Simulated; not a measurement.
## Se_Cd (+2) in a 72-atom cell of CdSe (P6_3mc)

How does the lattice of CdSe (P6_3mc) respond to Se_Cd at charge +2, and which states lie at the filling edge? The model is a cell of 72 host atoms with 1 Cd taken out and 1 Se put in.

Main program and level: unnamed code; plane-wave PAW DFT, r2SCAN and PBEsol; relaxation and single points of a defect supercell at fixed charge in a uniform background.

## (1) The structure

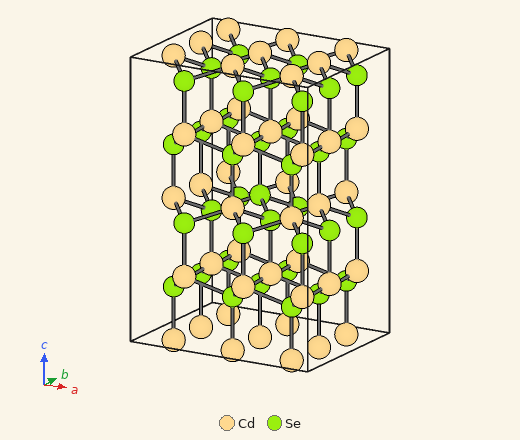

The starting structure, seen slightly off an axis (cadmium orange, selenium green). Some periodic images of atoms are drawn too.

The cell holds 72 atoms: 35 Cd and 37 Se. Its edges and angles: a = 13.023 Å, b = 13.023 Å, c = 14.159 Å, α = 90.0°, β = 90.0°, γ = 120.0°. It derives from CdSe (space group P6_3mc). Nearest the centre at fractional (0.444, 0.556, 0.500): Se37 at 0.00 Å, Se12 at 2.66 Å, Se44 at 2.66 Å, Se36 at 2.66 Å, Se39 at 2.66 Å, Cd14 at 4.34 Å, Cd46 at 4.34 Å, Cd10 at 4.34 Å. The cell carries charge +2.

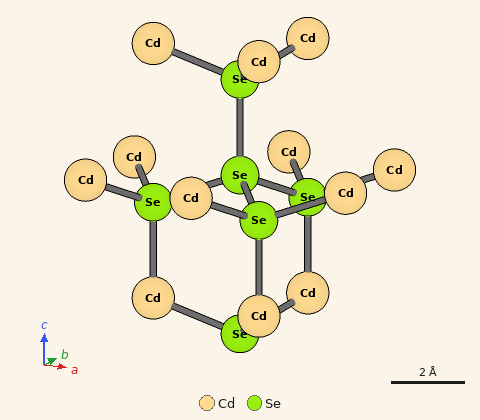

The atoms within 5 Å of the centre.

Coordinates:

```xyz
72
Lattice="13.0227 0.0000 0.0000 -6.5113 11.2780 0.0000 0.0000 0.0000 14.1593" Properties=species:S:1:pos:R:3 pbc="T T T"
Cd    0.0000    2.5062    0.0004
Cd    2.1704    1.2531    3.5402
Se    0.0000    2.5062    2.6615
Se    2.1704    1.2531    6.2014
Cd    0.0000    2.5062    7.0801
Cd    2.1704    1.2531   10.6199
Se    0.0000    2.5062    9.7412
Se    2.1704    1.2531   13.2810
Cd   -2.1704    6.2655    0.0004
Cd    0.0000    5.0124    3.5402
Se   -2.1704    6.2655    2.6615
Se    0.0000    5.0124    6.2014
Cd   -2.1704    6.2655    7.0801
Cd    0.0000    5.0124   10.6199
Se   -2.1704    6.2655    9.7412
Se    0.0000    5.0124   13.2810
Cd   -4.3409   10.0249    0.0004
Cd   -2.1704    8.7718    3.5402
Se   -4.3409   10.0249    2.6615
Se   -2.1704    8.7718    6.2014
Cd   -4.3409   10.0249    7.0801
Cd   -2.1704    8.7718   10.6199
Se   -4.3409   10.0249    9.7412
Se   -2.1704    8.7718   13.2810
Cd    4.3409    2.5062    0.0004
Cd    6.5113    1.2531    3.5402
Se    4.3409    2.5062    2.6615
Se    6.5113    1.2531    6.2014
Cd    4.3409    2.5062    7.0801
Cd    6.5113    1.2531   10.6199
Se    4.3409    2.5062    9.7412
Se    6.5113    1.2531   13.2810
Cd    2.1704    6.2655    0.0004
Cd    4.3409    5.0124    3.5402
Se    2.1704    6.2655    2.6615
Se    4.3409    5.0124    6.2014
Se    2.1704    6.2655    7.0801
Cd    4.3409    5.0124   10.6199
Se    2.1704    6.2655    9.7412
Se    4.3409    5.0124   13.2810
Cd    0.0000   10.0249    0.0004
Cd    2.1704    8.7718    3.5402
Se    0.0000   10.0249    2.6615
Se    2.1704    8.7718    6.2014
Cd    0.0000   10.0249    7.0801
Cd    2.1704    8.7718   10.6199
Se    0.0000   10.0249    9.7412
Se    2.1704    8.7718   13.2810
Cd    8.6818    2.5062    0.0004
Cd   10.8522    1.2531    3.5402
Se    8.6818    2.5062    2.6615
Se   10.8522    1.2531    6.2014
Cd    8.6818    2.5062    7.0801
Cd   10.8522    1.2531   10.6199
Se    8.6818    2.5062    9.7412
Se   10.8522    1.2531   13.2810
Cd    6.5113    6.2655    0.0004
Cd    8.6818    5.0124    3.5402
Se    6.5113    6.2655    2.6615
Se    8.6818    5.0124    6.2014
Cd    6.5113    6.2655    7.0801
Cd    8.6818    5.0124   10.6199
Se    6.5113    6.2655    9.7412
Se    8.6818    5.0124   13.2810
Cd    4.3409   10.0249    0.0004
Cd    6.5113    8.7718    3.5402
Se    4.3409   10.0249    2.6615
Se    6.5113    8.7718    6.2014
Cd    4.3409   10.0249    7.0801
Cd    6.5113    8.7718   10.6199
Se    4.3409   10.0249    9.7412
Se    6.5113    8.7718   13.2810
```

Known beforehand: the electronic dielectric constant, (8.02, 8.02, 8.09), and the static one, (11.43, 11.43, 12.09), computed on the host (DFPT, PBEsol, on the r2SCAN cell), and a cell off the functional's own equilibrium shifts the ionic part.

The cell's shortest repeat is 13.0 Å.

## (2) Relaxing the atoms, r2SCAN

Each atom starts 0.05 Å or so off its site in a random direction: a symmetric start keeps its symmetry, and would miss off-centre moves and Jahn–Teller distortions. Forces are taken at one point at (¼, ¼, ¼). The cell holds 2 electrons fewer than the neutral one, with a uniform background that keeps it neutral on the whole.

The input, qp2.relax/input.yaml:

```yaml
crystal:
  lattice:
    - [4.34089839, 0.0, 0.0]
    - [-2.17044919, 3.75932828, 0.0]
    - [0.0, 0.0, 7.07966347]
  atoms:
    - { symbol: Cd, position: [0.33333333, 0.66666667, 5.722e-05] }
    - { symbol: Cd, position: [0.66666667, 0.33333333, 0.50005722] }
    - { symbol: Se, position: [0.33333333, 0.66666667, 0.37594278] }
    - { symbol: Se, position: [0.66666667, 0.33333333, 0.87594278] }
  supercell: [3, 3, 2]
  defects: [{ substitution: { at: 36, symbol: Se } }]
total_charge: 2
basis:
  ecutwfc: 500
  xc_grid: 2
hamiltonian:
  xc: r2scan
  pseudopotentials: { kind: paw, paw: { folder: soft_1 } }
kpoints:
  mp_grid: { grid: [1, 1, 1], shift: [0.25, 0.25, 0.25] }
scf:
  occupations: { method: fixed }
  max_iter: 100
output:
  forces: true
  charged_corrections:
    epsilon: [8.02, 8.02, 8.09]
    static_epsilon: [11.43, 11.43, 12.09]
relax:
  f_tol: 0.02
  max_steps: 80
  random_displacement: { amplitude: 0.05, seed: 1968 }
checkpoint:
  write: "../qp2.relax.run"
  compress: false
  write_wavefunctions: true
  write_every: 100000
```

The run is started by

```
> dft run input.yaml --threads 32 --pin off --max-ram 56524MiB --backend cuda --events-out ev --progress --plain --runs-dir out --max-vram 78GiB
```

The log of the run:

```text
Engine: dft, aarch64-unknown-linux-gnu
[...]
Pseudopotential: Cd, paw, valence charge 20, recommended cutoff 500 eV (meta_gga), soft_1/Cd.paw
Pseudopotential: Se, paw, valence charge 16, recommended cutoff 500 eV (meta_gga), soft_1/Se.paw
Functional definition: r2SCAN
[...]
Crystal: 72 atoms, lattice volume = 2079.577 Å³
Basis set: ecut = 500 eV, 52785 PW (Γ), exchange–correlation on 192×192×216 points (8 copies of the dense FFT grid, shifted against one another)
Bands: 774, of which v1, the nominal top of the filled ones, is band 645 counted from 1 (644 counted from 0)
[...]
k-points: 1
[...]
Functional: x = r2scan, c = r2scan; τ floored in thin density (d = 2e-4 eV/Å³)
[...]
SCF iter   2: F=—  HF=-492146.586420 eV  |F-HF|=—  |Δ(HF+E_count)|=    2.84e1  Δρ=2.00e-2  dr2=7.49e0  dr2_τ=7.12e-1  ethr=3.10e-3  ⟨swp⟩=5.0  Hψ=1376  notcnv=0  defer=126
[...]
SCF 1 converged in 10 iterations: F = -492145.676694 eV  dr2 = 1.42e-6
[...]
relax step   1: F+E_penalty+E_count = -492145.67669372 eV  Δ(F+E_penalty+E_count) = +0.000e0 eV  max|allowed force component| = 6.829e-1 eV/Å  Δτ_max = 0.0000 Å  (10 SCF iters, dr2 threshold 1.00e-5 e [...]
[...]
SCF iter   2: F=—  HF=-492146.168605 eV  |F-HF|=—  |Δ(HF+E_count)|=    1.04e1  Δρ=4.88e-3  dr2=2.54e-1  dr2_τ=2.84e-2  ethr=1.94e-4  ⟨swp⟩=3.0  Hψ=1299  notcnv=0  defer=127
[...]
SCF iter   8: F=-492146.233127 eV  HF=-492146.233131 eV  |F-HF|=3.04e-6  |Δ(HF+E_count)|=   1.29e-6  Δρ=1.13e-5  dr2=5.39e-6  dr2_τ=1.80e-7  ethr=2.26e-9  ⟨swp⟩=4.0  Hψ=2568  notcnv=0
SCF 2 converged in 8 iterations: F = -492146.233127 eV  dr2 = 5.39e-6
[...]
relax step   8: F+E_penalty+E_count = -492146.53934213 eV  Δ(F+E_penalty+E_count) = -3.563e-4 eV  max|allowed force component| = 8.285e-3 eV/Å  Δτ_max = 0.0205 Å  (8 SCF iters, accepted)
[...]
SCF converged after 2 iterations
[...]
```

Elapsed: 17 s, on 1 × NVIDIA GB200 with 32 threads of Arm Neoverse V2, shared host; peak memory 3.9 GiB.

The steps of the relaxation:

```csv
step,energy less that of the first step (eV),largest force component (eV/Å)
1,0.0000,0.6829
2,-0.5564,0.7448
3,-0.7198,0.6885
4,-0.8283,0.2463
5,-0.8557,0.0531
6,-0.8614,0.0309
7,-0.8623,0.0215
8,-0.8626,0.0083
```

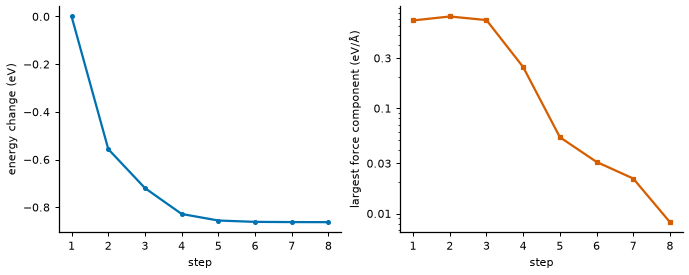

Energy and largest force along the relaxation.

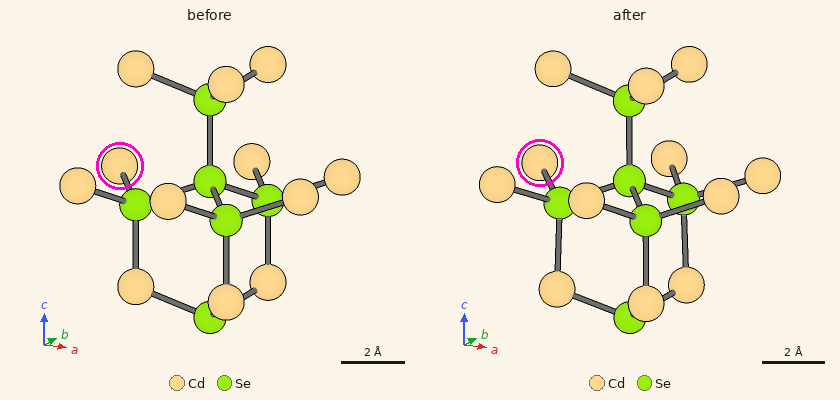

Before and after: the atoms that start within 5 Å of the centre. Cd13, which moves most, is ringed if it is among them.

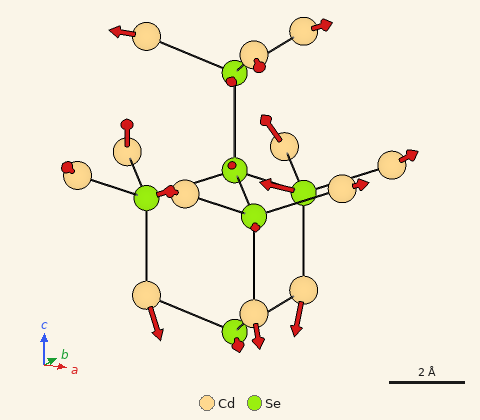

Displacements in the relaxation from the typed sites near the centre, exaggerated, the mean shift taken out; the longest in the cell stands for 0.16 Å.

The atoms that moved most (Å, from the sites as typed, ahead of the random displacement, the mean shift of all atoms taken out):

```csv
atom,dx,dy,dz,length
Cd13,-0.112,0.099,0.069,0.165
Cd45,-0.139,0.040,0.069,0.160
Se12,0.067,0.109,0.035,0.133
Se44,-0.055,-0.113,0.035,0.130
Cd42,0.012,-0.044,-0.119,0.128
Cd10,0.046,0.009,-0.116,0.125
Cd34,0.054,-0.029,-0.080,0.101
Cd14,-0.083,-0.050,0.011,0.098
```

The largest force component ends at 0.0083 eV/Å, within the tolerance of 0.02 eV/Å. The energy fell by 0.86 eV, counted from the randomly displaced start.

Neighbours of Se37 at the end:

```csv
atom,distance (Å)
Se44,2.526
Se12,2.526
Se39,2.621
Se36,2.723
Cd38,4.378
Cd46,4.387
Cd5,4.389
Cd14,4.390
Cd69,4.394
Cd10,4.405
Cd42,4.407
Cd61,4.420
Cd45,4.420
Cd29,4.428
Cd13,4.429
```

## (3) Levels and charges at this geometry

The relaxed structure is kept and the sampling changed to a 2×2×2 shifted mesh. This run also reports how far each state near the gap is spread.

The sampling is now a 2×2×2 shifted mesh.

The input, qp2.point/input.yaml:

```yaml
crystal:
  checkpoint: "../qp2.relax.run"
  host: checkpoint
total_charge: 2
basis:
  ecutwfc: 500
  xc_grid: 2
hamiltonian:
  xc: r2scan
  pseudopotentials: { kind: paw, paw: { folder: soft_1 } }
kpoints:
  mp_grid: { grid: [2, 2, 2], shift: [0.5, 0.5, 0.5] }
scf:
  occupations: { method: fermi_dirac, width: 0.01 }
  max_iter: 100
output:
  forces: true
  eigenvalues: true
  charged_corrections:
    epsilon: [8.02, 8.02, 8.09]
    static_epsilon: [11.43, 11.43, 12.09]
    defect_position: [0.444444, 0.555556, 0.500029]
  eigenstates: { localisation: true }
  populations: true
  band_densities: [{ bands: [v1, v1] }, { bands: [c1, c1] }]
  write_density: true
  write_potential: true
  volumetric_format: npy
  elf: true
checkpoint:
  read: "../qp2.relax.run"
  write: "../qp2.point.run"
  compress: false
  write_wavefunctions: false
  write_every: 100000
```

The log of the run:

```text
crystal.checkpoint: the structure is that of <dir>, a `relax` run, at its step 8: its result, under r2scan at a charge of 2 e; 72 atoms read, 0 with a starting moment; crystal.structure_sha256 for thi [...]
[...]
Crystal: 72 atoms, lattice volume = 2079.577 Å³
Basis set: ecut = 500 eV, 52785 PW (Γ), exchange–correlation on 192×192×216 points (8 copies of the dense FFT grid, shifted against one another)
Bands: 774, of which v1, the nominal top of the filled ones, is band 645 counted from 1 (644 counted from 0)
[...]
SCF iter   2: F=—  HF=-492145.604181 eV  |F-HF|=—  |Δ(HF+E_count)|=   8.92e-3  Δρ=4.23e-4  dr2=3.86e-3  dr2_τ=6.11e-5  ethr=1.24e-6  ⟨swp⟩=2.0  Hψ=4044  notcnv=0
[...]
SCF iter   7: F=—  HF=-492145.618129 eV  |F-HF|=—  |Δ(HF+E_count)|=   5.38e-7  Δρ=2.46e-6  dr2=3.05e-7  dr2_τ=6.72e-9  ethr=1.00e-10  ⟨swp⟩=2.0  Hψ=5116  notcnv=0
SCF iter   8: F=-492145.618129 eV  HF=-492145.618129 eV  |F-HF|=5.82e-10  |Δ(HF+E_count)|=   4.86e-8  Δρ=9.85e-7  dr2=2.82e-8  dr2_τ=6.63e-10  ethr=7.75e-12  ⟨swp⟩=11.5  Hψ=31145  notcnv=0
SCF 1 converged in 8 iterations: F = -492145.618129 eV  dr2 = 2.82e-8
[...]
SCF converged after 8 iterations
[...]
--- Löwdin populations: 72 sites ---
[...]
spilling = 0.004731 (of n_electrons = 1290.000000)
--- Band densities, each state counted as filled ---
[...]
```

The job ended after 13 s (1 × NVIDIA GB200 with 32 threads; peak memory 6 GiB; 2.5 min of CPU time).

Under r2SCAN at a 2×2×2 shifted mesh the largest force component on this structure is 0.07 eV/Å.

States next to the filling edge at the first k-point, on the run's own zero (eigenstates.tsv). The participation number counts the atoms that a state is spread over, of 72; bands count from 0.

```csv
spin,band,energy (eV),occupation,participation,largest share on,share
both,639,6.125,2.00,42.6,Se3,0.05
both,640,6.173,2.00,40.4,Se24,0.05
both,641,6.196,2.00,41.2,Se40,0.06
both,642,6.221,2.00,42.2,Se64,0.04
both,643,6.343,2.00,45.3,Se19,0.04
both,644,6.406,2.00,38.8,Se56,0.05
both,645,7.473,0.00,5.7,Se37,0.33
both,646,7.789,0.00,5.5,Se37,0.35
both,647,7.855,0.00,5.3,Se37,0.35
both,648,8.959,0.00,70.6,Cd69,0.02
both,649,9.508,0.00,60.0,Cd45,0.03
```

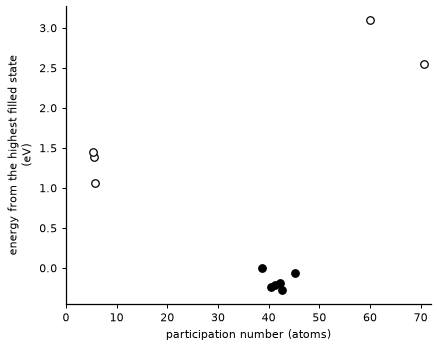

States next to the filling edge at the first k-point: energy against spread. Filled marks are occupied, open marks empty.

Under r2SCAN at the first k-point of a 2×2×2 shifted mesh, the highest filled state is spread over 39 of 72 atoms, and the lowest empty one, 1.07 eV above it, is spread over 6 of 72 atoms.

## (4) Levels and charges at this geometry, PBEsol

PBEsol on the same structure is run to see how far the result rests on the functional, though not on the errors that semilocal functionals share; the sampling changes too, to one point at (¼, ¼, ¼), so differences hold both changes. This run also reports how far each state near the gap is spread.

The sampling is now one point at (¼, ¼, ¼).

The input, qp2.pbesol/input.yaml:

```yaml
crystal:
  checkpoint: "../qp2.relax.run"
  host: checkpoint
total_charge: 2
basis:
  ecutwfc: 420
  xc_grid: 2
hamiltonian:
  xc: pbesol
  pseudopotentials: { kind: paw, paw: { folder: soft_1 }, xc_functional: pbe }
kpoints:
  mp_grid: { grid: [1, 1, 1], shift: [0.25, 0.25, 0.25] }
scf:
  occupations: { method: fermi_dirac, width: 0.01 }
  max_iter: 100
output:
  forces: true
  eigenvalues: true
  charged_corrections:
    epsilon: [8.02, 8.02, 8.09]
    static_epsilon: [11.43, 11.43, 12.09]
    defect_position: [0.444444, 0.555556, 0.500029]
  eigenstates: { localisation: true }
  populations: true
checkpoint:
  write: "../qp2.pbesol.run"
  compress: false
  write_wavefunctions: false
  write_every: 100000
```

The log of the run:

```text
[...]
Crystal: 72 atoms, lattice volume = 2079.577 Å³
Basis set: ecut = 420 eV, 40691 PW (Γ), exchange–correlation on 180×180×192 points (8 copies of the dense FFT grid, shifted against one another)
Bands: 774, of which v1, the nominal top of the filled ones, is band 645 counted from 1 (644 counted from 0)
[...]
SCF iter   2: F=—  HF=-487196.235731 eV  |F-HF|=—  |Δ(HF+E_count)|=    3.31e1  Δρ=1.80e-2  dr2=6.09e0  ethr=3.10e-3  ⟨swp⟩=5.0  Hψ=1414  notcnv=0  defer=123
[...]
SCF iter  12: F=—  HF=-487193.997354 eV  |F-HF|=—  |Δ(HF+E_count)|=   1.66e-6  Δρ=2.05e-6  dr2=1.70e-7  ethr=9.97e-11  ⟨swp⟩=2.0  Hψ=1143  notcnv=0  defer=125
SCF iter  13: F=-487193.997354 eV  HF=-487193.997354 eV  |F-HF|=1.83e-8  |Δ(HF+E_count)|=   2.51e-7  Δρ=7.18e-7  dr2=2.06e-8  ethr=7.75e-12  ⟨swp⟩=12.0  Hψ=4582  notcnv=0
SCF 1 converged in 13 iterations: F = -487193.997354 eV  dr2 = 2.06e-8
[...]
SCF converged after 13 iterations
Free energy (F): -487193.997354 eV
[...]
--- Löwdin populations: 72 sites ---
[...]
spilling = 0.005300 (of n_electrons = 1290.000000)
[...]
```

Run time: 4.4 s. Hardware: 1 × NVIDIA GB200 with 32 threads; peak memory 2.1 GiB.

Under PBEsol at one point at (¼, ¼, ¼) the largest force component on this structure is 0.07 eV/Å.

Under PBEsol at one point at (¼, ¼, ¼), the highest filled state is spread over 40 of 72 atoms, and the lowest empty one, 0.93 eV above it, is spread over 6 of 72 atoms.

From the caveats of place-levels on the r2SCAN run of this state at a 2×2×2 shifted mesh, each cut to its opening words:

- charge +2: it parts from the run that its charge is read beside by 2 carriers, of which the mean alone is read, by its potential at epsilon [8.02, 8.02, 8.09], taken for [...]

## (5) What came out

- charge: +2
- total moment: none, the run has no spin polarisation
- energy gained in the first finished relaxation of this state as set up: 0.86 eV, from the randomly displaced start
- largest displacement from the ideal sites (r2SCAN): 0.16 Å
- neighbours of Se37 (r2SCAN): Se 2.53, Se 2.53, Se 2.62, Se 2.72, Cd 4.38, Cd 4.39, Cd 4.39, Cd 4.39, Cd 4.39, Cd 4.40, Cd 4.41, Cd 4.42, Cd 4.42, Cd 4.43 Å
- move of Se37 off its site: 0.03 Å
- highest filled state at the first k-point (r2SCAN, 2×2×2 shifted mesh): spread over 39 of 72 atoms
- lowest empty state at the first k-point (r2SCAN, 2×2×2 shifted mesh): 1.07 eV above it, spread over 6 of 72 atoms
- highest filled state at the first k-point (PBEsol, one point at (¼, ¼, ¼)): spread over 40 of 72 atoms
- lowest empty state at the first k-point (PBEsol, one point at (¼, ¼, ¼)): 0.93 eV above it, spread over 6 of 72 atoms

What this shows: At charge +2 the cell relaxes by 0.86 eV from its start (a figure that depends in part on that start) in its first finished relaxation; after the last one (r2SCAN) atoms stand up to 0.16 Å from the ideal sites; at the first k-point (r2SCAN, 2×2×2 shifted mesh) the highest filled state is spread over 39 of 72 atoms and the lowest empty one lies 1.07 eV above it. place-levels (r2SCAN) holds charge +2 at 0 μB, and puts (+2/+1) at -0.01 eV above the valence top, with a gap of 1.10 eV. The energy fell by 0.863 eV from the randomly displaced start; against the sites as typed, Cd13 ends farthest off, by 0.16 Å, once the mean shift is taken out. Against a neutral run at the same places, place-levels reads the difference in charge as narrow (1.43 Å where it is widest against the cell, wide from 1.95 Å); the carrier so read can be that of either run. What this leaves open (r2SCAN results): r2SCAN makes the gap too small and tends to spread out bound carriers; spin–orbit coupling, which can matter with heavy atoms, is left out.

[Logs are printed without paths, hosts, clocks, repeated set-up lines and the standing remarks that a program may print on its own settings, such as how far it seeks lower states.]

[Hosts, paths, dates, database ids (printed as entryN), source tags and the programs' standing remarks are cut or masked in the printed files.]

[A defect's name tells the site on which it was built; relaxed atoms can leave that site.]

[For some hosts the program warned that the k-mesh of the response run may be too coarse for force constants and the static dielectric constant; such warnings are not shown here.]
